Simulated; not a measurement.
# Si: single-point calculation

The run: single-point calculation of Si (slab, 18 atoms in the cell). Method and program: DFT PBE, scalar-relativistic, plane waves, PAW, no spin polarisation.

The structure derives from an entry of the Crystallography Open Database. It belongs to a series of runs on one base structure; here: the substrate alone at its places in the stack. Figures and captions count atoms from 1; the log counts them from 0 in places.

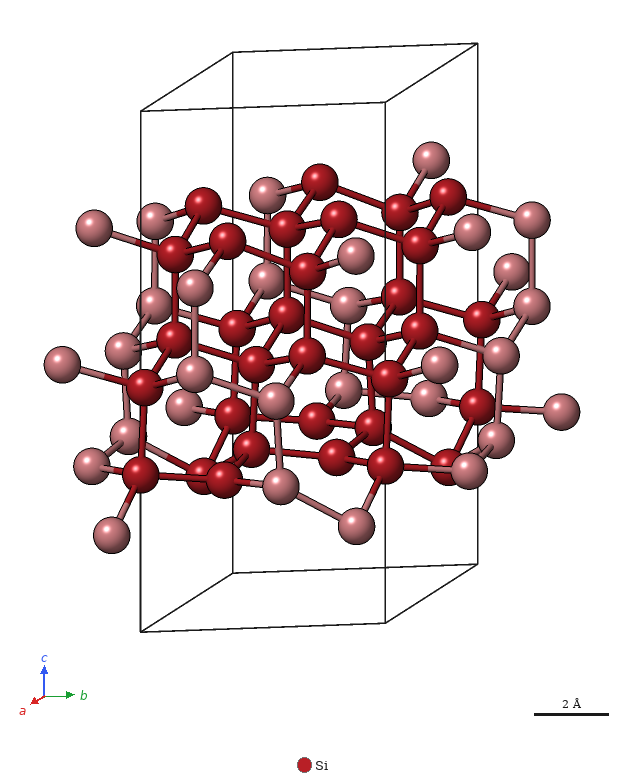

Figure 1. The structure (ball-and-stick view of the cell of the calculation, with the vacuum cut short, seen slightly off an axis; neighbours outside the cell are drawn fainter). Near neighbours in the crystal (not all of them lie inside the picture): Si has 3 Si at 2.33 to 2.40 Å; Si has 4 Si at 2.33 to 2.42 Å.

## Summary

```json
{"quantity": "outcome", "value": "converged"}
{"quantity": "electrons treated", "value": "72"}
{"quantity": "free energy", "value": "−11437.2680 eV"}
{"quantity": "work function, top face", "value": "4.87 eV"}
{"quantity": "work function, bottom face", "value": "4.67 eV"}
{"quantity": "Fermi energy", "value": "−1.192 eV"}
{"quantity": "gap on the k-point mesh", "value": "none (metallic)"}
{"quantity": "work function (upper face)", "value": "4.87 eV"}
{"quantity": "largest force (length of the vector)", "value": "0.888 eV/Å"}
{"quantity": "hardware", "value": "8 threads of Intel Xeon (Sapphire Rapids), 32 GiB of memory available, shared host"}
{"quantity": "wall time", "value": "16 s (CPU time 2.1 min)"}
{"quantity": "peak memory", "value": "2.9 GiB"}
```

## Input
```yaml
crystal:
  lattice:
    - [6.6990634827, 0.0, 0.0]
    - [-3.3495317414, 5.8015591576, 0.0]
    - [0.0, 0.0, 28.7066625964]
  atoms:
    - { symbol: Si, position: [0.6759636759, 0.6792816361, 0.2820277831] }
    - { symbol: Si, position: [0.3421605344, 0.0115188906, 0.2502146018] }
    - { symbol: Si, position: [0.0086703167, 0.3461838985, 0.2820646042] }
    - { symbol: Si, position: [0.3429049363, 0.7029864534, 0.2919513693] }
    - { symbol: Si, position: [0.0332795249, 0.0134128207, 0.2915033555] }
    - { symbol: Si, position: [0.6507064923, 0.321480083, 0.2917337335] }
    - { symbol: Si, position: [0.3473276986, 0.6841514905, 0.3757934252] }
    - { symbol: Si, position: [0.0131097358, 0.0221317291, 0.3754259733] }
    - { symbol: Si, position: [0.6749172556, 0.3505672828, 0.3754907719] }
    - { symbol: Si, position: [0.0116057535, 0.6853343454, 0.4006298708] }
    - { symbol: Si, position: [0.6791500491, 0.0195656214, 0.4028428646] }
    - { symbol: Si, position: [0.344750047, 0.3520407278, 0.4047341629] }
    - { symbol: Si, position: [0.010901756, 0.6869323841, 0.482976269] }
    - { symbol: Si, position: [0.6800873929, 0.0213411241, 0.4862688692] }
    - { symbol: Si, position: [0.3461054805, 0.3528074469, 0.4889358911] }
    - { symbol: Si, position: [0.6863523683, 0.6924792658, 0.5151110692] }
    - { symbol: Si, position: [0.3416837915, 0.0088881637, 0.5143471994] }
    - { symbol: Si, position: [0.0095046837, 0.3592530175, 0.5152297797] }
basis:
  ecutwfc: 420
kpoints:
  mp_grid: { grid: [6, 6, 1] }
hamiltonian:
  xc: pbe
scf:
  occupations: { method: gaussian, width: 0.1 }
output:
  forces: true
  stress: true
  eigenvalues: true
  write_density: true
  write_potential: true
  elf: true
  volumetric_format: npy
efield:
  axis: 3
  dipole_correction: true
  ramp_width: 0.04
```

Launched with:
```bash
dft run input.yaml --threads 8 --pin off --max-ram 20480MiB --backend cpu --events-out ev --progress --plain --runs-dir out
```

## What the program printed
```
Engine: dft, x86_64-unknown-linux-gnu
Pseudopotentials: kind: paw
Pseudopotential: Si, paw, valence charge 4, recommended cutoff 420 eV (normal), Si.paw
Functional definition: PBE
  parameter kappa = 0.804
  parameter beta = 0.06672455060314922
  exchange = pbe_x(kappa = kappa, mu = beta*pi^2/3)
  correlation = pbe_c(beta = beta)
Crystal: 18 atoms, lattice volume = 1115.685 Å³
Basis set: ecut = 420 eV, 21863 PW (Γ), exchange–correlation on 90×90×384 points (8 copies of the dense FFT grid, shifted against one another)
Bands: 54, of which v1, the nominal top of the filled ones, is band 36 counted from 1 (35 counted from 0)
Symmetry: 1 space group operations
Space group: P1 (ITA 1), of the structure as read, at distance tolerance 1.0e-4 Å
k-points: 20 of 36 (time reversal used)
Non-local potential: Si, projectors of the file, l = 0: 2, l = 1: 2, l = 2: 2
PAW form: soft (Blöchl's): semilocal exchange-correlation on the pseudo side does not see the compensation charge
PAW one-centre angular grid: Si, 110 points (default); XC on 64 Gauss nodes
Initial density: superposition of atomic densities (neutral atoms: chi_scale 0, normalization atom), corrected by the library's trained network
Initial wavefunctions: pseudopotential atomic-orbital guess
Functional: x = pbe(κ = 0.804, μ = 0.2195149727645171), c = pbe(β = 0.06672455060314922)
SCF iter   1: F=—  HF=-11437.305183 eV  |F-HF|=—  |Δ(HF+E_count)|=         —  Δρ=2.58e-3  dr2=7.73e-1  ethr=1.77e-3  p=-0.097 e·Å  D=-1.57e-2 V/Å  ΔV_dip=0.45 eV  dr2_dipole=3.08e-1  V_vac-E_F(+/−)=5.05/4.60 eV  ⟨swp⟩=11.2  Hψ=6977  notcnv=0  defer=14
efield: sawtooth ramp at fractional position 0.8627 (placed from the atoms, in the widest stretch of the axis that holds none; the zero of the levels goes with the place), width 0.0400; the density the first Hamiltonian is built on has a dipole p = -0.097 e·Å; the dipole correction subtracts the counter field D = -1.57e-2 V/Å, which shifts the + side's vacuum level by +0.45 eV against the − side's; the planar-averaged density in the ramp window peaks in size at 9.8e-7 e/Å³
preconditioner: auto → LDOS  [metal: Δε(μ)=0.002 eV  Ē_g=7.258 eV  σ=0.100 eV  W_gap=0.01  n_scr=92 (ndim 8)  ℏωp=9.4 eV  f_vac=0.598  D(μ)=13.08/eV (n_scr^D=66)  β→1.0]
SCF iter   2: F=—  HF=-11437.273495 eV  |F-HF|=—  |Δ(HF+E_count)|=   3.17e-2  Δρ=1.11e-3  dr2=6.71e-2  ethr=1.07e-3  p=-0.064 e·Å  D=-1.04e-2 V/Å  ΔV_dip=0.30 eV  dr2_dipole=8.78e-3  V_vac-E_F(+/−)=4.97/4.67 eV  ⟨swp⟩=1.2  Hψ=1264  notcnv=0  defer=49
SCF iter   3: F=—  HF=-11437.269936 eV  |F-HF|=—  |Δ(HF+E_count)|=   3.56e-3  Δρ=4.96e-4  dr2=1.17e-2  ethr=9.32e-5  p=-0.058 e·Å  D=-9.36e-3 V/Å  ΔV_dip=0.27 eV  dr2_dipole=3.34e-4  V_vac-E_F(+/−)=4.94/4.68 eV  ⟨swp⟩=2.3  Hψ=1414  notcnv=0  defer=56
SCF iter   4: F=—  HF=-11437.268420 eV  |F-HF|=—  |Δ(HF+E_count)|=   1.52e-3  Δρ=2.77e-4  dr2=5.82e-3  ethr=1.62e-5  p=-0.053 e·Å  D=-8.63e-3 V/Å  ΔV_dip=0.25 eV  dr2_dipole=4.14e-4  V_vac-E_F(+/−)=4.92/4.67 eV  ⟨swp⟩=2.1  Hψ=1432  notcnv=0  defer=56
SCF iter   5: F=—  HF=-11437.267948 eV  |F-HF|=—  |Δ(HF+E_count)|=   4.71e-4  Δρ=1.34e-4  dr2=1.45e-3  ethr=8.08e-6  p=-0.048 e·Å  D=-7.85e-3 V/Å  ΔV_dip=0.23 eV  dr2_dipole=2.38e-4  V_vac-E_F(+/−)=4.89/4.67 eV  ⟨swp⟩=2.4  Hψ=1485  notcnv=0  defer=56
SCF iter   6: F=—  HF=-11437.267796 eV  |F-HF|=—  |Δ(HF+E_count)|=   1.52e-4  Δρ=5.30e-5  dr2=1.24e-4  ethr=2.01e-6  p=-0.045 e·Å  D=-7.32e-3 V/Å  ΔV_dip=0.21 eV  dr2_dipole=1.52e-5  V_vac-E_F(+/−)=4.88/4.67 eV  ⟨swp⟩=2.9  Hψ=1599  notcnv=0  defer=56
SCF iter   7: F=—  HF=-11437.267803 eV  |F-HF|=—  |Δ(HF+E_count)|=   6.79e-6  Δρ=1.93e-5  dr2=1.47e-5  ethr=1.73e-7  p=-0.044 e·Å  D=-7.16e-3 V/Å  ΔV_dip=0.21 eV  dr2_dipole=4.13e-7  V_vac-E_F(+/−)=4.87/4.67 eV  ⟨swp⟩=2.6  Hψ=1470  notcnv=0  defer=56
SCF iter   8: F=—  HF=-11437.268002 eV  |F-HF|=—  |Δ(HF+E_count)|=   1.99e-4  Δρ=5.46e-6  dr2=1.66e-6  ethr=2.04e-8  p=-0.044 e·Å  D=-7.16e-3 V/Å  ΔV_dip=0.21 eV  dr2_dipole=3.26e-7  V_vac-E_F(+/−)=4.87/4.67 eV  ⟨swp⟩=2.5  Hψ=1809  notcnv=0  defer=38
SCF iter   9: F=—  HF=-11437.268002 eV  |F-HF|=—  |Δ(HF+E_count)|=   1.00e-7  Δρ=2.14e-6  dr2=1.48e-7  ethr=2.30e-9  p=-0.044 e·Å  D=-7.16e-3 V/Å  ΔV_dip=0.21 eV  dr2_dipole=4.25e-10  V_vac-E_F(+/−)=4.87/4.67 eV  ⟨swp⟩=2.5  Hψ=1605  notcnv=0  defer=38
SCF iter  10: F=-11437.268002 eV  HF=-11437.268002 eV  |F-HF|=1.05e-8  |Δ(HF+E_count)|=   6.41e-8  Δρ=6.71e-7  dr2=1.54e-8  ethr=1.39e-10  p=-0.044 e·Å  D=-7.17e-3 V/Å  ΔV_dip=0.21 eV  dr2_dipole=5.58e-11  V_vac-E_F(+/−)=4.87/4.67 eV  ⟨swp⟩=24.6  Hψ=10372  notcnv=0
SCF 1 converged in 10 iterations: F = -11437.268002 eV  dr2 = 1.54e-8
  greatest PAW one-centre occupation: 0.688 electrons in one spin orbital (limit 2), on the Si atom at site 1 (counted from 0), in its partial waves of l = 0
```

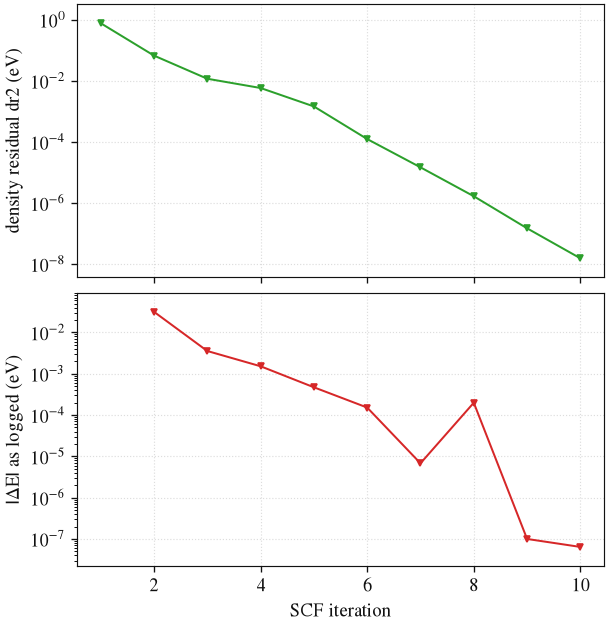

Figure 2. Convergence of the self-consistent field: density residual dr2 and size of the energy change against the SCF iteration. The residual falls at every step.

```
SCF converged after 10 iterations
Free energy (F): -11437.268002 eV
Harris-Foulkes:  -11437.268002 eV  (|F-HF|=1.05e-8)
Internal energy: -11437.204999 eV  (E = F + TS)
E sigma→0 (E₀):  -11437.236501 eV
Entropy (-TS):   -0.063003 eV (-3.500 meV/atom)
Fermi energy:    -1.192007 eV
Dipole field:    D = -0.007161 V/Å  (p = -0.044152 e·Å, saw-weighted, corrected)
Work function:   Φ+ = 4.8729 eV   Φ− = 4.6673 eV
Levels:          The Fermi level and band energies are counted from a zero that moves with the ramp; work functions are not
--- Per-component energies (eV) ---
  E_band       = -432.517113
  E_kinetic    = 706.258789
  E_local      = -27132.089322  (includes V_loc(G=0)·N_el)
  E_nonlocal   = 466.222593
  E_hartree    = 13197.668406
  E_xc         = -983.162503
  E_vxc        = -827.088670  (∫ρ·V_xc dr)
  E_paw        = -9226.575478  (= ΣΔE_a)
  E_vpaw       = -41.282510  (= ΣTr[D̂ρ^β])
  E_aug_tail   = 0.000117  (compensation charges beyond the density's cutoff)
  E_efield     = 0.000158  (sawtooth field / dipole correction)
  E_vefield    = 0.114020  (∫n·V_field dr)
  E_ewald      = 11534.472240
  E_smearing   = -0.063003  (= −TS)
  E_closure    = -0.000000  (closes the sum)
  Σ components = -11437.268002   (vs F -11437.268002, Δ=0.00e0)
--- Forces (eV/Å), atoms counted from 1 ---
  atom   1  Si    -0.00435525    -0.01259609    -0.14597623
  atom   2  Si    -0.00104936     0.01028542     0.19014058
  atom   3  Si     0.01249199    -0.01591208    -0.14219032
  atom   4  Si     0.01364003    -0.02491943    -0.07151375
  atom   5  Si    -0.02003011     0.01772266    -0.05517496
  atom   6  Si     0.00123042     0.00954445    -0.06514927
  atom   7  Si    -0.08422361     0.10042518     0.11737586
  atom   8  Si     0.10859775    -0.02105423     0.10589869
  atom   9  Si    -0.02335541    -0.05223413     0.10239706
  atom  10  Si     0.01105584     0.03532942    -0.03813818
  atom  11  Si    -0.05940071    -0.01653240     0.03381888
  atom  12  Si     0.04194339    -0.05643578     0.05930571
  atom  13  Si     0.01945162     0.00383755     0.88764147
  atom  14  Si     0.01623252     0.04172493     0.67312107
  atom  15  Si    -0.00133826    -0.01145469     0.63956169
  atom  16  Si    -0.05140571    -0.19516140    -0.77446940
  atom  17  Si    -0.12686083     0.28715179    -0.72268354
  atom  18  Si     0.14737412    -0.09971589    -0.79397448
  max |Σ_I F_I| component: 9.10e-6 eV/Å
--- Stress (GPa, compression-positive) ---
       -0.423240      -0.006529      -0.003313
       -0.006529      -0.446653       0.009944
       -0.003313       0.009944      -0.230883
  P = ⅓ Tr σ = -0.3669 GPa (-3.669 kbar)
--- Band table (eV; the first three rows and the last of 20) ---
  k-point 0: bands = ["-12.9007", "-11.9790", "-11.0514", "-10.0232", "-10.0221", "-9.7460", "-9.6832", "-9.0055", "-8.8154", "-8.2409", "-8.2290", "-8.0255", "-8.0220", "-7.8310", "-7.7988", "-6.9554", "-5.5079", "-5.5022", "-5.3777", "-5.3349", "-4.8973", "-4.8837", "-4.7150", "-3.6729", "-3.6207", "-3.4246", "-3.4194", "-2.3951", "-2.3840", "-2.3547", "-1.8600", "-1.8328", "-1.6915", "-1.6093", "-1.2840", "-1.2564", "-1.1204", "-0.8894", "-0.4191", "0.4155", "0.9438", "0.9545", "1.2220", "1.4821", "1.5541", "1.5690", "1.8141", "1.8595", "2.0160", "2.0501", "2.2706", "2.4955", "2.5038", "3.0156"]
  k-point 1: bands = ["-12.7949", "-11.8746", "-10.9455", "-10.5272", "-10.3190", "-9.8287", "-9.7792", "-8.9282", "-8.8663", "-8.4717", "-8.3824", "-7.9134", "-7.8116", "-7.6280", "-7.2611", "-6.9044", "-5.3398", "-5.2909", "-5.1017", "-4.9772", "-4.6521", "-4.6304", "-4.4956", "-4.0057", "-3.8363", "-3.4355", "-3.3057", "-3.1250", "-2.7656", "-2.4346", "-2.3227", "-2.0964", "-1.8828", "-1.5260", "-1.4140", "-1.3970", "-1.1968", "-1.0249", "-0.2773", "0.8054", "0.9416", "1.1482", "1.5151", "1.5615", "1.7625", "1.8497", "1.8914", "2.0568", "2.1646", "2.2644", "2.3545", "2.4477", "2.6282", "2.7091"]
  k-point 2: bands = ["-12.4813", "-11.5683", "-11.2863", "-10.6325", "-10.6046", "-10.4210", "-10.0041", "-9.4638", "-9.1221", "-8.3190", "-7.9598", "-7.8707", "-7.5391", "-7.0856", "-6.8167", "-6.2941", "-5.1655", "-4.8307", "-4.6534", "-4.5525", "-4.3289", "-4.2518", "-4.2299", "-4.0825", "-3.8932", "-3.8265", "-3.5183", "-3.4393", "-3.2521", "-3.1579", "-2.9509", "-2.5046", "-2.1611", "-1.9585", "-1.3296", "-1.1918", "-1.1274", "-1.0764", "-0.4054", "0.4069", "1.0127", "1.0864", "1.2799", "1.3879", "1.5752", "1.6955", "1.9114", "1.9755", "2.1769", "2.2794", "2.4556", "2.4820", "2.4995", "2.6919"]
  k-point 19: bands = ["-12.0085", "-11.9295", "-11.0764", "-11.0557", "-10.7077", "-10.1479", "-10.1085", "-10.0782", "-9.2094", "-8.2902", "-7.9530", "-7.5326", "-7.2913", "-7.0819", "-6.0601", "-5.9752", "-5.2282", "-5.1525", "-4.8884", "-4.6881", "-4.3005", "-4.1389", "-4.0067", "-3.9647", "-3.8498", "-3.5492", "-3.4203", "-3.3810", "-3.1550", "-3.1465", "-3.0141", "-2.9593", "-2.5498", "-2.0080", "-1.3988", "-1.1331", "-1.0621", "-1.0240", "-0.5224", "-0.3648", "0.4052", "0.9230", "1.1192", "1.2080", "1.4381", "1.8255", "1.8453", "2.1255", "2.2246", "2.2746", "2.4383", "2.4781", "2.6062", "2.8620"]
```

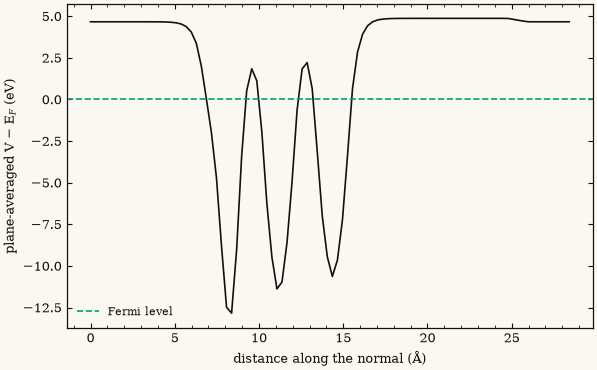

Figure 3. Plane average of the electrostatic potential energy of an electron across the cell, from the Fermi level. The vacuum level lies 4.87 eV above the Fermi level on the upper side and 4.67 eV on the lower.

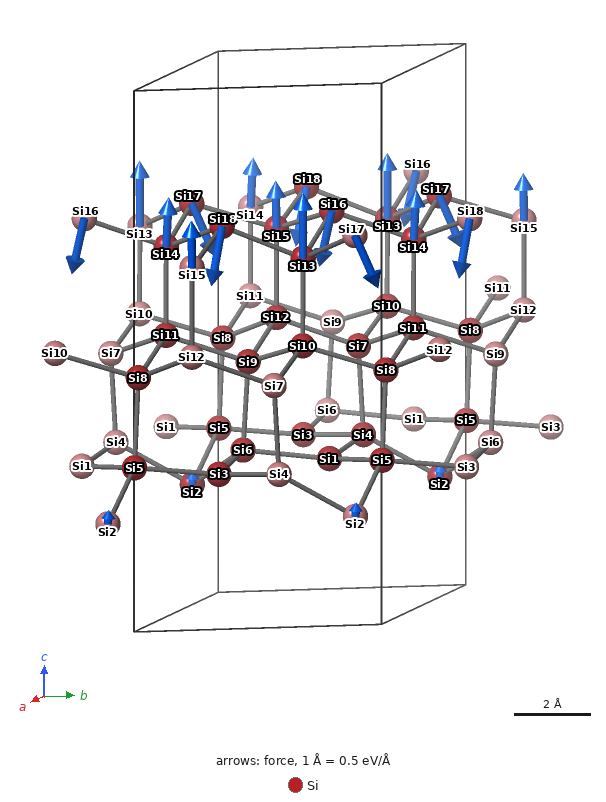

Figure 4. Forces on the atoms as blue arrows (ball-and-stick view of the cell of the calculation, with the vacuum cut short, seen slightly off an axis; neighbours outside the cell are drawn fainter; atoms are numbered from 1 in the order of the input); the smallest are left out. The largest act on Si13 (0.89 eV/Å); Si18 (0.81 eV/Å); Si16 (0.80 eV/Å); Si17 (0.79 eV/Å), among others. The geometry is not a stationary point of this energy.

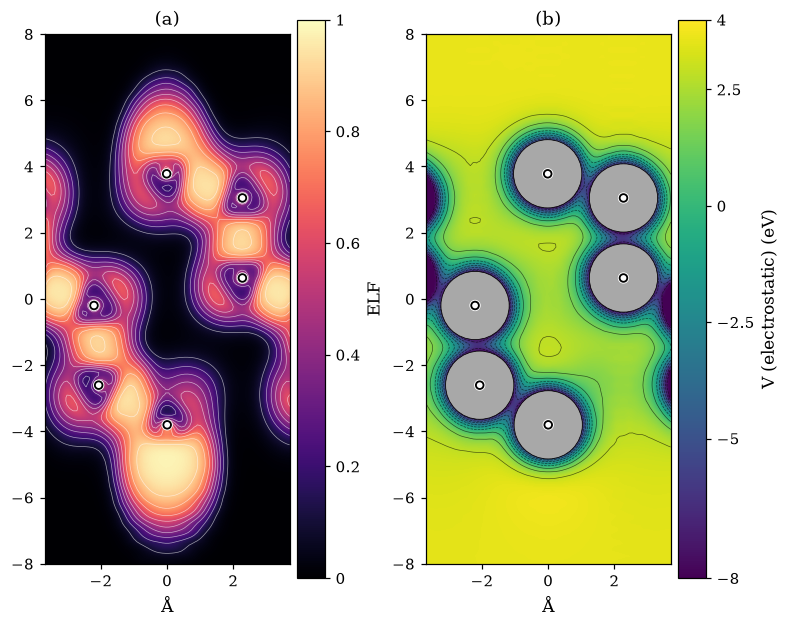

Figure 5. (a) ELF; (b) electrostatic potential (local pseudopotential plus Hartree) felt by an electron on the (100) plane of the calculation cell, a cut from vacuum to vacuum. Circles mark the nuclei in the plane (Si). Grey discs, where drawn, cover atomic cores. Si–Si (2.39 Å): the ELF peaks at about 0.95 between the atoms, as expected for localised, shared-pair bonding. In a PAW calculation such maps are meaningful between the atoms, not at the nuclei.
